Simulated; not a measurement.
# BaS: what strain does to the gap

BaS, cubic, space group Fm3̄m (No. 225), a = 6.284 Å. The plane perpendicular to [001] was stretched or squeezed and the cell left free along [001], as in a thin film on a substrate; bands by Quantum ESPRESSO with LDA. The gap is that between the band edges, searched over the whole zone.

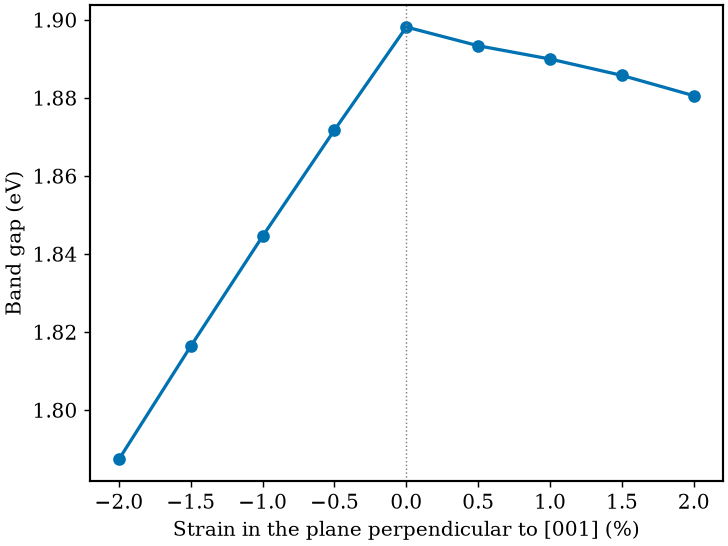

The gap is 1.90 eV without strain. At 0.5 % of compression it narrows by 26 meV, at 0.5 % of stretching it narrows by 5 meV. The two slopes differ since strain splits band edges that are degenerate in the cubic crystal. Gaps from LDA tend to fall short of measured ones.

Unless a measurement is named, the values are calculated.

Measured cost of this study's runs, whether or not they are used above (Quantum ESPRESSO's pw.x, LDA, BaS, 2 atoms, cutoff 40 Ry), all on 4 MPI ranks of Arm Neoverse V1, shared host:

| run | k-mesh | dense mesh | runs | wall time |
| --- | --- | --- | --- | --- |
| SCF | 6×6×6 | – | 16 | 5 to 8.7 s each |
| cell relaxation | 6×6×6 | – | 1 | 32 s |
| states at fixed density | 14×14×14 | 14×14×14 | 1 | 18 s |
| bands at fixed density | – | – | 18 | 9.6 to 45 s each |
| states at fixed density | 12×12×12 | 12×12×12 | 8 | 28 to 29 s each |

Each time is that of one step. Some steps read the files of earlier runs, which need not all be listed here.

[This study's Quantum ESPRESSO runs used version 7.5.]
